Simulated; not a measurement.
**Charge state −1 of H_i (bond centre, by S) in MgS (F-43m)**

How does the lattice of MgS (F-43m) respond to H_i (bond centre, by S) at charge −1, and which states lie at the filling edge? The model is a cell of 72 host atoms with 1 H put in.

Method: plane-wave PAW DFT, PBEsol; relaxation and single points of a defect supercell at fixed charge in a uniform background.

## 1. The starting structure

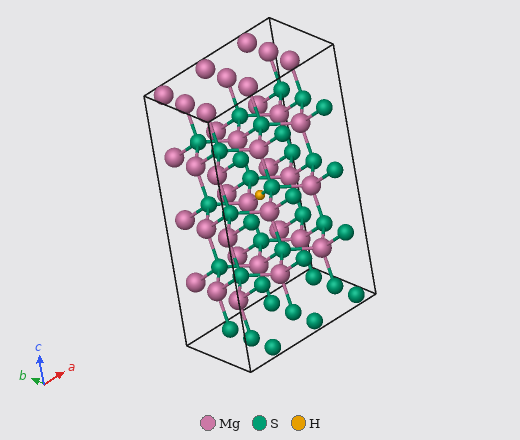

The starting structure, seen slightly off an axis (magnesium pink, sulfur teal, hydrogen orange). Bonds to atoms that aren't drawn are left out.

The cell holds 73 atoms: 36 Mg, 36 S and 1 H. Its edges and angles: a = 11.989 Å, b = 11.989 Å, c = 15.985 Å, α = 60.0°, β = 60.0°, γ = 60.0°. It derives from MgS (space group F-43m). Nearest the centre at fractional (0.375, 0.542, 0.531): H73 at 0.00 Å, Mg45 at 1.22 Å, S38 at 1.22 Å, S46 at 3.08 Å, S44 at 3.08 Å, S22 at 3.08 Å, Mg61 at 3.08 Å, Mg39 at 3.08 Å. The cell carries charge −1.

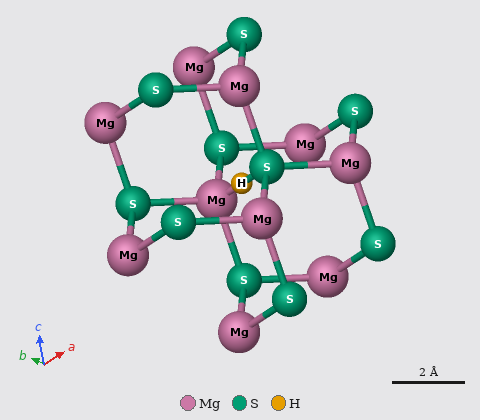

The atoms within 5 Å of the centre.

The host's dielectric constants go in as inputs: 4.14 for the electrons alone, 6.69 with the ions, computed on the host (DFPT, PBEsol).

The cell's shortest repeat is 12.0 Å.

## 2. Geometry, PBEsol

The atoms start from small random displacements. Forces are taken at the zone centre alone. The cell holds 1 electron more than the neutral one, with a uniform background that keeps it neutral on the whole.

qm1.relax/input.yaml reads:

```yaml
crystal:
  lattice:
    - [0.0, 8.4772986, 8.4772986]
    - [8.4772986, 0.0, 8.4772986]
    - [11.3030648, 11.3030648, 0.0]
  atoms:
    - { symbol: Mg, position: [0.0, 0.0, 0.0] }
    - { symbol: S, position: [0.08333333, 0.08333333, 0.0625] }
    - { symbol: Mg, position: [0.0, 0.0, 0.25] }
    - { symbol: S, position: [0.08333333, 0.08333333, 0.3125] }
    - { symbol: Mg, position: [0.0, 0.0, 0.5] }
    - { symbol: S, position: [0.08333333, 0.08333333, 0.5625] }
    - { symbol: Mg, position: [0.0, 0.0, 0.75] }
    - { symbol: S, position: [0.08333333, 0.08333333, 0.8125] }
    - { symbol: Mg, position: [0.0, 0.33333333, 0.0] }
    - { symbol: S, position: [0.08333333, 0.41666667, 0.0625] }
    - { symbol: Mg, position: [0.0, 0.33333333, 0.25] }
    - { symbol: S, position: [0.08333333, 0.41666667, 0.3125] }
    - { symbol: Mg, position: [0.0, 0.33333333, 0.5] }
    - { symbol: S, position: [0.08333333, 0.41666667, 0.5625] }
    - { symbol: Mg, position: [0.0, 0.33333333, 0.75] }
    - { symbol: S, position: [0.08333333, 0.41666667, 0.8125] }
    - { symbol: Mg, position: [0.0, 0.66666667, 0.0] }
    - { symbol: S, position: [0.08333333, 0.75, 0.0625] }
    - { symbol: Mg, position: [0.0, 0.66666667, 0.25] }
    - { symbol: S, position: [0.08333333, 0.75, 0.3125] }
    - { symbol: Mg, position: [0.0, 0.66666667, 0.5] }
    - { symbol: S, position: [0.08333333, 0.75, 0.5625] }
    - { symbol: Mg, position: [0.0, 0.66666667, 0.75] }
    - { symbol: S, position: [0.08333333, 0.75, 0.8125] }
    - { symbol: Mg, position: [0.33333333, 0.0, 0.0] }
    - { symbol: S, position: [0.41666667, 0.08333333, 0.0625] }
    - { symbol: Mg, position: [0.33333333, 0.0, 0.25] }
    - { symbol: S, position: [0.41666667, 0.08333333, 0.3125] }
    - { symbol: Mg, position: [0.33333333, 0.0, 0.5] }
    - { symbol: S, position: [0.41666667, 0.08333333, 0.5625] }
    - { symbol: Mg, position: [0.33333333, 0.0, 0.75] }
    - { symbol: S, position: [0.41666667, 0.08333333, 0.8125] }
    - { symbol: Mg, position: [0.33333333, 0.33333333, 0.0] }
    - { symbol: S, position: [0.41666667, 0.41666667, 0.0625] }
    - { symbol: Mg, position: [0.33333333, 0.33333333, 0.25] }
    - { symbol: S, position: [0.41666667, 0.41666667, 0.3125] }
    - { symbol: Mg, position: [0.33333333, 0.33333333, 0.5] }
    - { symbol: S, position: [0.41666667, 0.41666667, 0.5625] }
    - { symbol: Mg, position: [0.33333333, 0.33333333, 0.75] }
    - { symbol: S, position: [0.41666667, 0.41666667, 0.8125] }
    - { symbol: Mg, position: [0.33333333, 0.66666667, 0.0] }
    - { symbol: S, position: [0.41666667, 0.75, 0.0625] }
    - { symbol: Mg, position: [0.33333333, 0.66666667, 0.25] }
    - { symbol: S, position: [0.41666667, 0.75, 0.3125] }
    - { symbol: Mg, position: [0.33333333, 0.66666667, 0.5] }
    - { symbol: S, position: [0.41666667, 0.75, 0.5625] }
    - { symbol: Mg, position: [0.33333333, 0.66666667, 0.75] }
    - { symbol: S, position: [0.41666667, 0.75, 0.8125] }
    - { symbol: Mg, position: [0.66666667, 0.0, 0.0] }
    - { symbol: S, position: [0.75, 0.08333333, 0.0625] }
    - { symbol: Mg, position: [0.66666667, 0.0, 0.25] }
    - { symbol: S, position: [0.75, 0.08333333, 0.3125] }
    - { symbol: Mg, position: [0.66666667, 0.0, 0.5] }
    - { symbol: S, position: [0.75, 0.08333333, 0.5625] }
    - { symbol: Mg, position: [0.66666667, 0.0, 0.75] }
    - { symbol: S, position: [0.75, 0.08333333, 0.8125] }
    - { symbol: Mg, position: [0.66666667, 0.33333333, 0.0] }
    - { symbol: S, position: [0.75, 0.41666667, 0.0625] }
    - { symbol: Mg, position: [0.66666667, 0.33333333, 0.25] }
    - { symbol: S, position: [0.75, 0.41666667, 0.3125] }
    - { symbol: Mg, position: [0.66666667, 0.33333333, 0.5] }
    - { symbol: S, position: [0.75, 0.41666667, 0.5625] }
    - { symbol: Mg, position: [0.66666667, 0.33333333, 0.75] }
    - { symbol: S, position: [0.75, 0.41666667, 0.8125] }
    - { symbol: Mg, position: [0.66666667, 0.66666667, 0.0] }
    - { symbol: S, position: [0.75, 0.75, 0.0625] }
    - { symbol: Mg, position: [0.66666667, 0.66666667, 0.25] }
    - { symbol: S, position: [0.75, 0.75, 0.3125] }
    - { symbol: Mg, position: [0.66666667, 0.66666667, 0.5] }
    - { symbol: S, position: [0.75, 0.75, 0.5625] }
    - { symbol: Mg, position: [0.66666667, 0.66666667, 0.75] }
    - { symbol: S, position: [0.75, 0.75, 0.8125] }
    - { symbol: H, position: [0.375, 0.541667, 0.53125] }
  host:
    repeats: [3, 3, 4]
    atoms:
      - { symbol: Mg, position: [0.0, 0.0, 0.0] }
      - { symbol: S, position: [0.25, 0.25, 0.25] }
total_charge: -1
basis:
  ecutwfc: 420
  xc_grid: 2
hamiltonian:
  xc: pbesol
kpoints:
  mp_grid: { grid: [1, 1, 1] }
scf:
  occupations: { method: fixed }
  max_iter: 60
output:
  forces: true
  charged_corrections:
    epsilon: 4.14
    static_epsilon: 6.69
    defect_position: [0.375, 0.541667, 0.53125]
relax:
  f_tol: 0.02
  max_steps: 80
  random_displacement: { seed: 4612 }
checkpoint:
  write: "../qm1.relax.run"
  compress: false
  write_wavefunctions: true
  write_every: 100000
```

On the command line:

```sh
$ dft run input.yaml --threads 4 --pin off --max-ram 6594MiB --backend cpu --events-out ev --progress --plain --runs-dir out
```

Numbers of over 12 decimals in the logs are rounded to 6 here.

The program printed:

```text
[... repeated set-up lines and file paths are left out, and long positions are rounded to six places ...]
Engine: dft, aarch64-unknown-linux-gnu
Pseudopotentials: kind: paw
Pseudopotential: Mg, paw, valence charge 10, recommended cutoff 420 eV (normal), Mg.paw
Pseudopotential: S, paw, valence charge 6, recommended cutoff 420 eV (normal), S.paw
Pseudopotential: H, paw, valence charge 1, recommended cutoff 420 eV (normal), H.paw
Functional definition: PBEsol
  exchange = pbesol_x
  correlation = pbesol_c
Crystal: 73 atoms, lattice volume = 1624.580 Å³
Basis set: ecut = 420 eV, 31637 PW (Γ), exchange–correlation on 162×162×216 points (8 copies of the dense FFT grid, shifted against one another)
Bands: 362, of which v1, the nominal top of the filled ones, is band 289 counted from 1 (288 counted from 0)
Symmetry: 1 space group operations
k-points: 1
Non-local potential: Mg, projectors of the file, l = 0: 3, l = 1: 2, l = 2: 1
Non-local potential: S, projectors of the file, l = 0: 2, l = 1: 2, l = 2: 2
Non-local potential: H, projectors of the file, l = 0: 2, l = 1: 1
PAW form: soft (Blöchl's): semilocal exchange-correlation on the pseudo side does not see the compensation charge
PAW frozen core: Mg, regenerated for the run's functional, and the local potential with it (the file was generated under x = pbe(κ = 0.804, μ = 0.219515), c = pbe(β = 0.066725))
PAW frozen core: S, regenerated for the run's functional, and the local potential with it (the file was generated under x = pbe(κ = 0.804, μ = 0.219515), c = pbe(β = 0.066725))
PAW one-centre angular grid: Mg, 110 points (default); XC on 64 Gauss nodes
PAW one-centre angular grid: S, 110 points (default); XC on 64 Gauss nodes
PAW one-centre angular grid: H, 110 points (default); XC on 64 Gauss nodes
Initial density: superposition of atomic densities (neutral atoms scaled as one to the charged cell's electrons: chi_scale 0, normalization atom), corrected by the library's trained network
Initial wavefunctions: pseudopotential atomic-orbital guess
Functional: x = pbesol(κ = 0.804, μ = 0.123457), c = pbesol(β = 0.046)
SCF iter   1: F=—  HF=-100792.358279 eV  |F-HF|=—  |Δ(HF+E_count)|=         —  Δρ=5.70e-3  dr2=5.12e-1  ethr=1.77e-3  ⟨swp⟩=5.0  Hψ=1086  notcnv=0  defer=67
preconditioner: auto → Resta (q_TF=auto, 2.297 Å⁻¹)  ε∞=3.6  [insulator: Δε(μ)=0.475 eV  Ē_g=9.665 eV  n_scr=338 (ndim 8)  ℏωp=15.6 eV  f_vac=0.015  ε∞_Penn≈3.6]
SCF iter   2: F=—  HF=-100792.207423 eV  |F-HF|=—  |Δ(HF+E_count)|=   1.51e-1  Δρ=2.64e-3  dr2=1.60e-1  ethr=8.86e-5  ⟨swp⟩=3.0  Hψ=641  notcnv=0  defer=71
SCF iter   3: F=—  HF=-100792.186076 eV  |F-HF|=—  |Δ(HF+E_count)|=   2.13e-2  Δρ=1.09e-3  dr2=7.55e-2  ethr=2.77e-5  ⟨swp⟩=4.0  Hψ=447  notcnv=0  defer=71
SCF iter   4: F=—  HF=-100792.176505 eV  |F-HF|=—  |Δ(HF+E_count)|=   9.57e-3  Δρ=3.90e-4  dr2=4.03e-3  ethr=1.31e-5  ⟨swp⟩=3.0  Hψ=535  notcnv=0  defer=71
SCF iter   5: F=—  HF=-100792.177320 eV  |F-HF|=—  |Δ(HF+E_count)|=   8.15e-4  Δρ=1.16e-4  dr2=4.60e-4  ethr=6.97e-7  ⟨swp⟩=3.0  Hψ=444  notcnv=0  defer=71
SCF iter   6: F=—  HF=-100792.177408 eV  |F-HF|=—  |Δ(HF+E_count)|=   8.81e-5  Δρ=3.25e-5  dr2=2.01e-5  ethr=7.96e-8  ⟨swp⟩=2.0  Hψ=441  notcnv=0  defer=71
SCF iter   7: F=-100792.177429 eV  HF=-100792.177431 eV  |F-HF|=2.26e-6  |Δ(HF+E_count)|=   2.33e-5  Δρ=9.05e-6  dr2=4.29e-6  ethr=1.73e-9  ⟨swp⟩=4.0  Hψ=1089  notcnv=0
SCF 1 converged in 7 iterations: F = -100792.177429 eV  dr2 = 4.29e-6
  greatest PAW one-centre occupation: 1.001 electrons in one spin orbital (limit 2), on the Mg atom at site 44 (counted from 0), in its partial waves of l = 1
relax step   1: F+E_penalty+E_count = -100792.17742923 eV  Δ(F+E_penalty+E_count) = +0.000e0 eV  max|allowed force component| = 6.433e0 eV/Å  Δτ_max = 0.0000 Å  (7 SCF iters, dr2 threshold 1.00e-5 eV, accepted)
[...]
relax step   2: F+E_penalty+E_count = -100794.69801829 eV  Δ(F+E_penalty+E_count) = -2.521e0 eV  max|allowed force component| = 3.771e0 eV/Å  Δτ_max = 0.1294 Å  (6 SCF iters, dr2 threshold 1.00e-4 eV, accepted)
relax step   3: F+E_penalty+E_count = -100796.04571390 eV  Δ(F+E_penalty+E_count) = -1.348e0 eV  max|allowed force component| = 1.088e0 eV/Å  Δτ_max = 0.2000 Å  (6 SCF iters, dr2 threshold 1.00e-4 eV, accepted)
relax step   4: F+E_penalty+E_count = -100796.33795501 eV  Δ(F+E_penalty+E_count) = -2.922e-1 eV  max|allowed force component| = 1.280e-1 eV/Å  Δτ_max = 0.1941 Å  (6 SCF iters, dr2 threshold 9.86e-5 eV, accepted)
relax step   5: F+E_penalty+E_count = -100796.35905755 eV  Δ(F+E_penalty+E_count) = -2.110e-2 eV  max|allowed force component| = 9.638e-2 eV/Å  Δτ_max = 0.0591 Å  (7 SCF iters, dr2 threshold 1.02e-6 eV, accepted)
relax step   6: F+E_penalty+E_count = -100796.37265866 eV  Δ(F+E_penalty+E_count) = -1.360e-2 eV  max|allowed force component| = 1.524e-1 eV/Å  Δτ_max = 0.1630 Å  (7 SCF iters, dr2 threshold 5.81e-7 eV, accepted)
relax step   7: F+E_penalty+E_count = -100796.38066405 eV  Δ(F+E_penalty+E_count) = -8.005e-3 eV  max|allowed force component| = 1.172e-1 eV/Å  Δτ_max = 0.0370 Å  (5 SCF iters, dr2 threshold 1.32e-5 eV, accepted)
[...]
relax step  21: F+E_penalty+E_count = -100798.08786448 eV  Δ(F+E_penalty+E_count) = -1.737e-1 eV  max|allowed force component| = 5.445e-1 eV/Å  Δτ_max = 0.1958 Å  (4 SCF iters, dr2 threshold 1.00e-4 eV, accepted)
relax step  22: F+E_penalty+E_count = -100798.33854239 eV  Δ(F+E_penalty+E_count) = -2.507e-1 eV  max|allowed force component| = 6.977e-1 eV/Å  Δτ_max = 0.1928 Å  (4 SCF iters, dr2 threshold 1.00e-4 eV, accepted)
relax step  23: F+E_penalty+E_count = -100798.62282615 eV  Δ(F+E_penalty+E_count) = -2.843e-1 eV  max|allowed force component| = 6.458e-1 eV/Å  Δτ_max = 0.1948 Å  (4 SCF iters, dr2 threshold 1.00e-4 eV, accepted)
relax step  24: F+E_penalty+E_count = -100798.90848325 eV  Δ(F+E_penalty+E_count) = -2.857e-1 eV  max|allowed force component| = 4.323e-1 eV/Å  Δτ_max = 0.2000 Å  (5 SCF iters, dr2 threshold 1.00e-4 eV, accepted)
relax step  25: F+E_penalty+E_count = -100799.06883939 eV  Δ(F+E_penalty+E_count) = -1.604e-1 eV  max|allowed force component| = 1.823e-1 eV/Å  Δτ_max = 0.2000 Å  (5 SCF iters, dr2 threshold 8.38e-5 eV, accepted)
relax step  26: F+E_penalty+E_count = -100799.10651891 eV  Δ(F+E_penalty+E_count) = -3.768e-2 eV  max|allowed force component| = 1.081e-2 eV/Å  Δτ_max = 0.1086 Å  (5 SCF iters, dr2 threshold 5.91e-6 eV, accepted)
relax step  27: F+E_penalty+E_count = -100799.10651938 eV  Δ(F+E_penalty+E_count) = -4.689e-7 eV  max|allowed force component| = 1.086e-2 eV/Å  Δτ_max = 0.0000 Å  (3 SCF iters, accepted)
relax step  28: F+E_penalty+E_count = -100799.10634370 eV  Δ(F+E_penalty+E_count) = +1.757e-4 eV  max|allowed force component| = 4.719e-2 eV/Å  Δτ_max = 0.0371 Å  (6 SCF iters, rejected (line search))
relax step  29: F+E_penalty+E_count = -100799.10720069 eV  Δ(F+E_penalty+E_count) = -6.813e-4 eV  max|allowed force component| = 2.634e-2 eV/Å  Δτ_max = 0.0182 Å  (5 SCF iters, accepted)
relax step  30: F+E_penalty+E_count = -100799.10756258 eV  Δ(F+E_penalty+E_count) = -3.619e-4 eV  max|allowed force component| = 1.521e-3 eV/Å  Δτ_max = 0.0085 Å  (4 SCF iters, dr2 threshold 6.94e-7 eV, accepted)
[...]
relax step  31: F+E_penalty+E_count = -100799.10756260 eV  Δ(F+E_penalty+E_count) = -1.081e-8 eV  max|allowed force component| = 1.525e-3 eV/Å  Δτ_max = 0.0000 Å  (2 SCF iters, accepted)
NSCF: frozen V_eff on 1 k-points
the band table was solved once a step of the walk had ended and its energy, with any forces and stress, was formed, with the checks that follow a solve (1538 applications of the Hamiltonian). They found nothing against the state; [...]
SCF converged after 2 iterations
Free energy (F): -100799.107563 eV
Harris-Foulkes:  -100799.107563 eV  (|F-HF|=1.38e-8)
Internal energy: -100799.107563 eV  (E = F + TS)
E sigma→0 (E₀):  -100799.107563 eV
Fermi energy:    3.750772 eV
--- Per-component energies (eV) ---
  E_band       = -13251.048901
  E_kinetic    = 6650.253819
  E_local      = -67755.185245  (includes V_loc(G=0)·N_el)
  E_nonlocal   = 4480.642354
  E_hartree    = 24528.175242
  E_xc         = -4540.316370
  E_vxc        = -4546.460534  (∫ρ·V_xc dr)
  E_paw        = -31154.108955  (= ΣΔE_a)
  E_vpaw       = -1136.651512  (= ΣTr[D̂ρ^β])
  E_aug_tail   = -0.001230  (compensation charges beyond the density's cutoff)
  E_ewald      = -33012.916394
  E_core_change = 4.349217  (= ΣΔE_core)
  E_smearing   = -0.000000  (= −TS)
  E_closure    = 0.000000  (closes the sum)
  E_deformation_potential = -10.551093  (in the stress; not in F)
  Σ components = -100799.107563   (vs F -100799.107563, Δ=0.00e0)
--- Forces (eV/Å), atoms counted from 1 ---
  atom   1  Mg     0.00035339     0.00033013    -0.00005285
  atom   2  S      0.00001460     0.00011164    -0.00010757
  [... 19 atoms left out ...]
  atom  22  S      0.00152502     0.00045254     0.00052744
  [... 14 atoms left out ...]
  atom  37  Mg     0.00032325    -0.00080280     0.00071163
  atom  38  S      0.00048285     0.00085970     0.00101322
  atom  39  Mg     0.00060915     0.00086500    -0.00017215
  [... 4 atoms left out ...]
  atom  44  S      0.00036790     0.00061604     0.00135800
  atom  45  Mg    -0.00101244    -0.00043787    -0.00079075
  atom  46  S     -0.00010490    -0.00007244    -0.00064116
  [... 14 atoms left out ...]
  atom  61  Mg    -0.00015004     0.00019119     0.00033365
  [... 7 atoms left out ...]
  atom  69  Mg    -0.00033957     0.00011766     0.00048237
  [... 3 atoms left out ...]
  atom  73  H     -0.00023075     0.00063452    -0.00127243
  max |Σ_I F_I| component: 1.18e-4 eV/Å
--- Charged-cell corrections in eV (Makov–Payne, q = -1.000 e, ε = 6.690) ---
  F (periodic)     = -100799.107563  (uncorrected; the corrections below are reported, never added to it)
  E_corr1          = +0.260208  (monopole, q²α_M/2εL)
  F Makov-Payne    = -100798.847354  (F + E_corr1; no measured alignment; for a localised charge, not one spread in a band: unchecked)
  no potential alignment in this run, which stands beside a crystal: run the host's input off dft write-host-input, and read the two finished runs by dft place-levels (neither reads a slab, a wire or a sheet, whose cell leaves a vacuum)
--- Band table (eV) ---
  k-point 0: bands = ["-70.4210", "-70.3920", "-70.3836", "-70.3834", [... 354 left out ...] "10.8589", "10.8979", "10.9082", "10.9090"]
--- Relaxed structure (31 steps of the walk, 30 accepted, 0 SCFs on fresh bases) ---
  F+E_penalty+E_count = -100799.10756260 eV   max|allowed force component| = 1.525e-3 eV/Å
  atoms:
    - { symbol: Mg, position: [0.001618, -0.001934, 0.002534] }
    - { symbol: S, position: [0.084447, 0.084049, 0.063301] }
    [... 19 atoms left out ...]
    - { symbol: S, position: [0.076220, 0.755618, 0.571240] }
    [... 14 atoms left out ...]
    - { symbol: Mg, position: [0.324083, 0.362573, 0.494739] }
    - { symbol: S, position: [0.424055, 0.407784, 0.571225] }
    - { symbol: Mg, position: [0.335169, 0.327986, 0.755985] }
    [... 4 atoms left out ...]
    - { symbol: S, position: [0.425169, 0.756709, 0.309033] }
    - { symbol: Mg, position: [0.323880, 0.655460, 0.494792] }
    - { symbol: S, position: [0.415720, 0.747263, 0.558850] }
    [... 14 atoms left out ...]
    - { symbol: Mg, position: [0.669670, 0.330946, 0.502461] }
    [... 7 atoms left out ...]
    - { symbol: Mg, position: [0.666172, 0.668755, 0.502537] }
    [... 3 atoms left out ...]
    - { symbol: H, position: [0.250834, 0.582447, 0.440006] }
```

Wall time 4.3 min (4 threads of Arm Neoverse V2, shared host); peak memory 2 GiB.

Step by step (22 of 31):

```csv
step,energy less that of the first step (eV),largest force component (eV/Å)
1,0.0000,6.4328
2,-2.5206,3.7705
4,-4.1605,0.1280
5,-4.1816,0.0964
7,-4.2032,0.1172
8,-4.2253,0.2068
10,-4.4439,0.6276
11,-4.6837,0.4714
12,-4.9086,0.3646
14,-5.1584,0.1287
15,-5.1883,0.1736
17,-5.3664,0.3009
18,-5.4982,0.2294
20,-5.7367,0.3532
21,-5.9104,0.5445
22,-6.1611,0.6977
24,-6.7311,0.4323
25,-6.8914,0.1823
27,-6.9291,0.0109
28,-6.9289,0.0472
30,-6.9301,0.0015
31,-6.9301,0.0015
```

Relaxation step 28 was tried and not accepted.

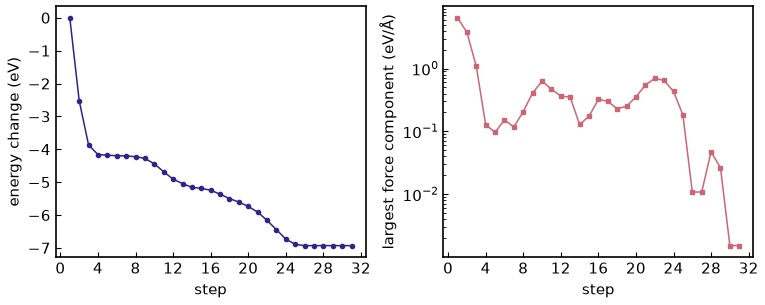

Energy and largest force along the relaxation.

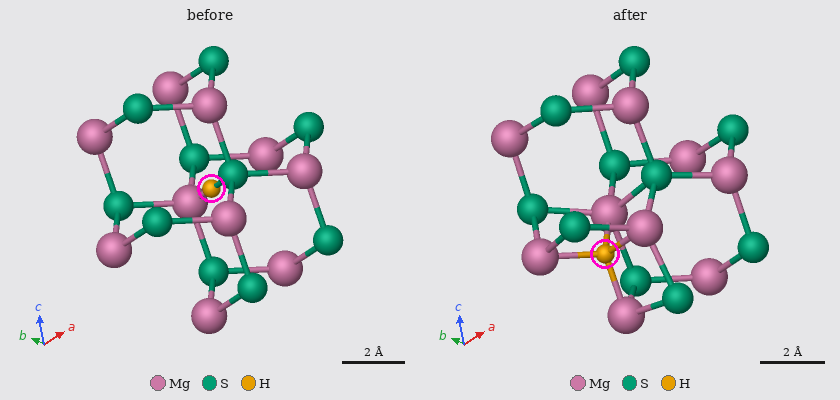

Before and after: the atoms that start within 5 Å of the centre. H73, which moves most, is ringed if it is among them.

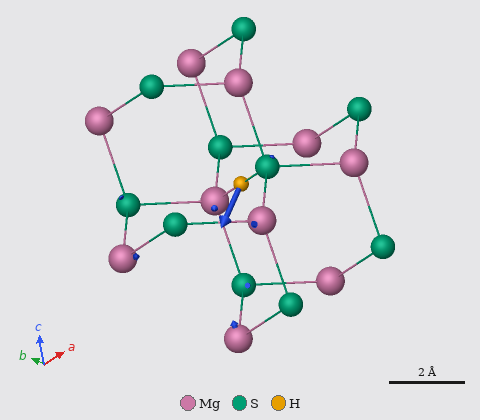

Displacements in the relaxation from the typed sites near the centre, scaled, the mean shift taken out; the longest in the cell stands for 2.30 Å.

The atoms that moved most (Å, from the sites as typed, ahead of the random displacement, the mean shift of all atoms taken out):

```csv
atom,dx,dy,dz,length
H73,-0.690,-2.085,-0.699,2.304
Mg43,0.216,0.235,-0.200,0.377
Mg21,-0.158,0.203,0.177,0.313
Mg37,0.184,-0.138,0.177,0.290
Mg45,-0.158,-0.140,-0.168,0.270
S42,0.106,0.125,-0.110,0.197
S38,0.019,0.161,-0.005,0.162
S22,0.142,0.038,-0.005,0.147
```

The largest force component ends at 0.0015 eV/Å, within the tolerance of 0.02 eV/Å. The energy fell by 6.93 eV, counted from the randomly displaced start.

Neighbours of H73 at the end:

```
atom  distance (Å)
Mg43         2.097
Mg45         2.145
Mg21         2.151
Mg37         2.152
 S22         2.951
 S38         2.952
 S14         2.952
 S44         2.955
 S20         2.957
 S36         2.957
```

(Continued in part 2 of 3.)

[Logs are printed without paths, hosts, clocks, repeated set-up lines and the standing remarks that a program may print on its own settings, such as how far it seeks lower states.]

[Hosts, paths, dates, database ids (printed as entryN), source tags and the programs' standing remarks are cut or masked in the printed files.]

[A defect's name tells the site on which it was built; relaxed atoms can leave that site.]

[For some hosts the program warned that the k-mesh of the response run may be too coarse for force constants and the static dielectric constant; such warnings are not shown here.]
